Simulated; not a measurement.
**Single-point calculation, with input and output: CH3O (charge −1)**

System: CH3O, charge −1, SMILES C[O-].
Method: RKS r2SCAN-D4/def2-TZVPPD.

The geometry is a minimum found at another level. The geometry comes from this level: PBE0-D4/def2-TZVPD.

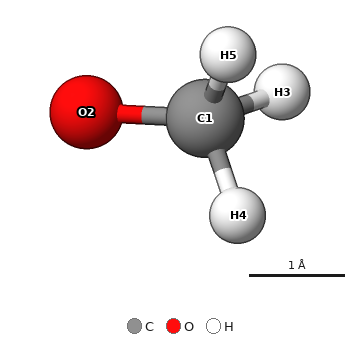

*The structure as given in the input (ball-and-stick view, seen at a tilt; atoms are numbered from 1 in the order of the input).*

Bond lengths as drawn: C–H 1.14 Å and C–O 1.33 Å.

The input
```yaml
crystal:
  periodic: [false, false, false]
  atoms:
    - {symbol: C, position_ang: [0.023609, -0.019046, -0.005795]}
    - {symbol: O, position_ang: [1.038986, -0.838155, -0.254907]}
    - {symbol: H, position_ang: [-1.013867, -0.475774, -0.097950]}
    - {symbol: H, position_ang: [-0.049337, 0.896029, -0.677190]}
    - {symbol: H, position_ang: [0.000599, 0.436956, 1.035832]}
basis:
  gaussian: {orbitals: "def2-TZVPPD.json"}
total_charge: -1
hamiltonian: {xc: r2scan, dispersion: d4}
```

Run on 2 threads of Arm Neoverse V1, 95 GiB of memory available, shared host.

Command:
```bash
dft run in.yaml --threads 2 --pin off --events-out ev --progress --plain --max-ram 4352MiB
```

Log
```
Functional definition: r2SCAN
  name "r2SCAN"
  cite "Furness, Kaplan, Ning, Perdew & Sun, J. Phys. Chem. Lett. 11, 8208 (2020) doi:10.1021/acs.jpclett.0c02405"
  cite "Furness, Kaplan, Ning, Perdew & Sun, J. Phys. Chem. Lett. 11, 9248 (2020) doi:10.1021/acs.jpclett.0c03077"
  parent r2scan
  parameter k0 = 0.174
  parameter k1 = 0.065
  parameter a1 = 4.9479
  exchange = r2scan_x(k0 = k0, k1 = k1, a1 = a1)
  correlation = r2scan_c
535 factors; their error is unknown
mean field evaluation 1: about -3131.1195 eV, gradient 1.5e1 eV
mean field evaluation 2: about -3130.8612 eV, gradient 1.8e1 eV
mean field evaluation 4: about -3131.7047 eV, gradient 2.4e0 eV
mean field evaluation 8: about -3131.7160 eV, gradient 2.6e-2 eV
mean field evaluation 16: about -3131.6984 eV, gradient 1.9e-5 eV
mean field -3131.69839947 eV, -115.0877934391 hartree, gradient 1.9e-5 eV, S^2 0.000000; 0 other end points of the search recorded, 0 dependent functions left out
reference -3131.69841141 eV, -115.0877938778 hartree; 9, 9 occupied and 119, 119 virtual orbitals, 535 factors
Total energy: -3131.71089415 eV, -115.0882526102 hartree
```

Results in brief

| quantity | value |
| --- | --- |
| outcome | converged |
| total energy | −3131.7109 eV |
| mean-field energy | −3131.6984 eV |
| dispersion energy | −0.0125 eV |
| SCF solution under orbital rotations | stable |
| wall time | 1.8 s (CPU time 3.2 s) |
| peak memory | 0.11 GiB |
